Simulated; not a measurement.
**Single-point calculation of C₂H₂BF**

C₂H₂BF, computed with RKS wB97M-V/def2-TZVPP.

The geometry comes from this level: PBE0-D4/def2-TZVP.

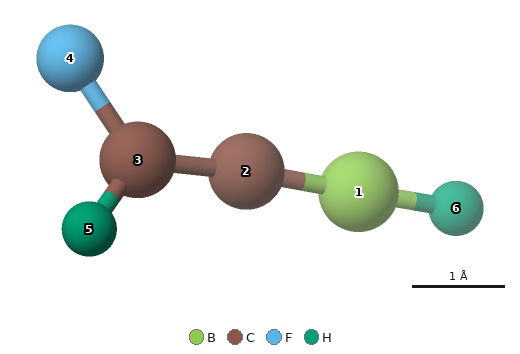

Fig. 1: The structure (ball-and-stick view, seen at a tilt; atoms are numbered from 1 in the order of the input).

Input file:
```yaml
crystal:
  periodic: [false, false, false]
  atoms:
    - {symbol: B, position_ang: [-0.465052, 0.856542, 0.186398]}
    - {symbol: C, position_ang: [0.252884, -0.284164, 0.221666]}
    - {symbol: C, position_ang: [0.926629, -1.406865, 0.161740]}
    - {symbol: F, position_ang: [1.597899, -1.913233, 1.193483]}
    - {symbol: H, position_ang: [1.027058, -2.056137, -0.706390]}
    - {symbol: H, position_ang: [-1.085916, 1.850396, 0.169109]}
basis:
  gaussian: {orbitals: def2-TZVPP}
hamiltonian: {xc: {name: wB97M-V}}
```

Run on 2 threads of Arm Neoverse V1, 23 GiB of memory available, shared host.

Launch command:
```bash
dft run in.yaml --threads 2 --pin off --events-out ev --progress --plain --max-ram 4352MiB
```

The program's output:
```
Functional definition: wB97M-V
  name "wB97M-V"
  cite "Mardirossian & Head-Gordon, J. Chem. Phys. 144, 214110 (2016) doi:10.1063/1.4952647"
  cite "Becke, J. Chem. Phys. 107, 8554 (1997) doi:10.1063/1.475007"
  cite "Vydrov & Van Voorhis, J. Chem. Phys. 133, 244103 (2010) doi:10.1063/1.3521275"
  # Of w^i u^j: cxij and so on, Table III.
  parameter omega = 0.3/bohr
  parameter cx = 0.15
  parameter cx01 = 1.007
  parameter cx10 = 0.259
  parameter css00 = 0.443
  parameter css04 = -1.437
  parameter css10 = -4.535
  parameter css20 = -3.390
  parameter css43 = 4.278
  parameter cos00 = 1.000
  parameter cos10 = 1.358
  parameter cos20 = 2.924
  parameter cos21 = -8.812
  parameter cos60 = -1.390
  parameter cos61 = 9.142
  parameter b = 6.0
  parameter c = 0.01
  gx(w, u) = 1 - cx + cx01*u + cx10*w
  gss(w, u) = css00 + css04*u^4 + css10*w + css20*w^2 + css43*w^4*u^3
  gos(w, u) = cos00 + cos10*w + (cos20 + cos21*u)*w^2 + (cos60 + cos61*u)*w^6
  exchange = spin_sum(e_x_unif_sr(omega)*gx(b97_w, b97_u_x)) + cx*exact_x_sr(omega) + exact_x_lr(omega)
  correlation = spin_sum(e_c_pw_mod_same_spin*gss(b97_w, b97_u_same))
      + integral(e_c_pw_mod_opposite_spin*gos(b97_w_opposite, b97_u_opposite)) + vv10(b, c)
803 factors; their error is unknown
193 factors; integrals over basis functions are off by at most 1.5e-5 eV
mean field evaluation 1: about -5492.5618 eV, gradient 4.5e1 eV
mean field evaluation 2: about -5493.5118 eV, gradient 3.9e1 eV
mean field evaluation 4: about -5497.0305 eV, gradient 1.5e0 eV
mean field evaluation 8: about -5497.0428 eV, gradient 7.5e-2 eV
mean field evaluation 16: about -5497.0439 eV, gradient 3.7e-5 eV
mean field -5497.04393325 eV, -202.0126385167 hartree, gradient 9.3e-6 eV, S^2 0.000000; 0 other end points of the search recorded, 0 dependent functions left out
reference -5497.04397675 eV, -202.0126401153 hartree; 14, 14 occupied and 138, 138 virtual orbitals, 803 factors
Total energy: -5497.04397675 eV, -202.0126401153 hartree
```

Summary:

- outcome: converged
- total energy: −5497.0440 eV
- SCF solution under orbital rotations: stable
- wall time: 5 s (CPU time 9.7 s)
- peak memory: 0.3 GiB
